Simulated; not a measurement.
# The band structure of AlPt

AlPt in the cubic space group Pm3̄m, a = 3.092 Å. The plot shows bands computed with LDA (a plane-wave cutoff of 420 eV and 12 × 12 × 12 k-points). Dots are the computed points. Zero is the Fermi level.

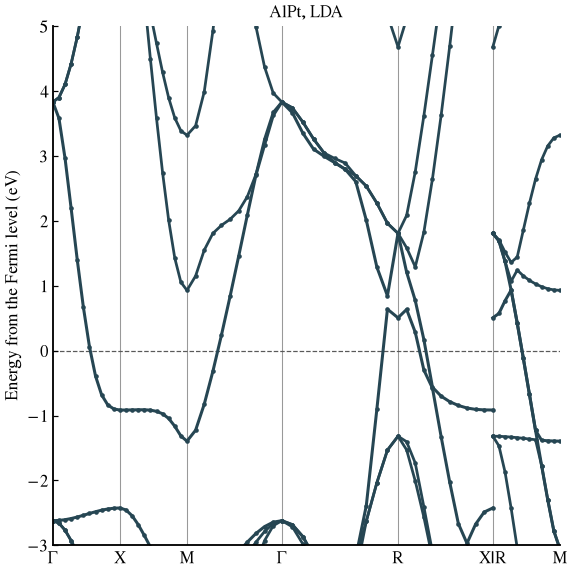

There is no gap: two bands pass through the Fermi level on the path. The lowest of them runs from −3.75 eV between Γ and R (about 45 % of the way from Γ) to 0.93 eV between R and M (about 27 % of the way from R). Another, higher up, runs from −1.40 eV at M to 3.83 eV at Γ. No spin–orbit coupling is included, which for Pt changes the bands noticeably.

Run time: 7.8 s on 4 threads of AMD EPYC 9R14 (Zen 4), shared host (SCF, bands and DOS, LDA, AlPt, 2 atoms, k-mesh 12×12×12, cutoff 420 eV, dense mesh 18×18×18).
